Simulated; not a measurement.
# Atoms in InAs

InAs (space group F4̄3m, No. 216), with a = 6.026 Å. This is the relaxed structure, by LDA.

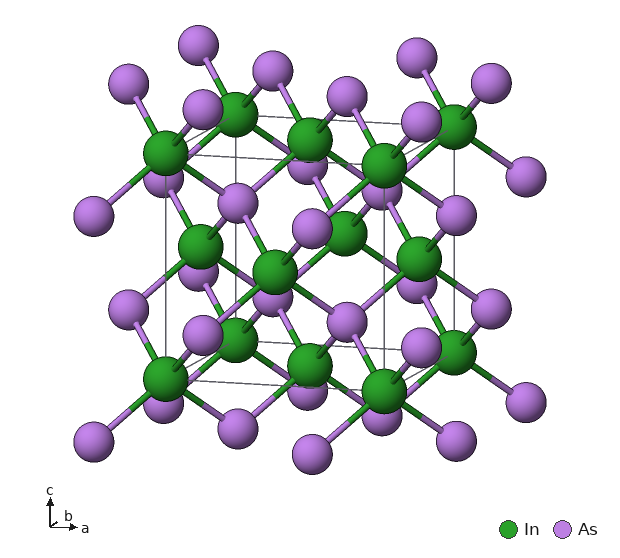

The frame is the conventional cell. Atoms beyond the cell are drawn where they complete the neighbours of those inside.

**By how many As atoms is In surrounded, and in which shape?** Four As, at the corners of a regular tetrahedron, 2.61 Å away.

**And seen from As: to which atoms is it bound?** To four In.

**Which formula do these two numbers give?** Each In has 4 bonds to As and each As has 4 to In, so there is 4/4 = 1 As for each In: InAs.

Cost of the run (cell relaxation, LDA, InAs, 2 atoms, k-mesh 12×12×12, cutoff 420 eV): 9 s of wall time on 8 threads of Arm Neoverse N1, shared host.
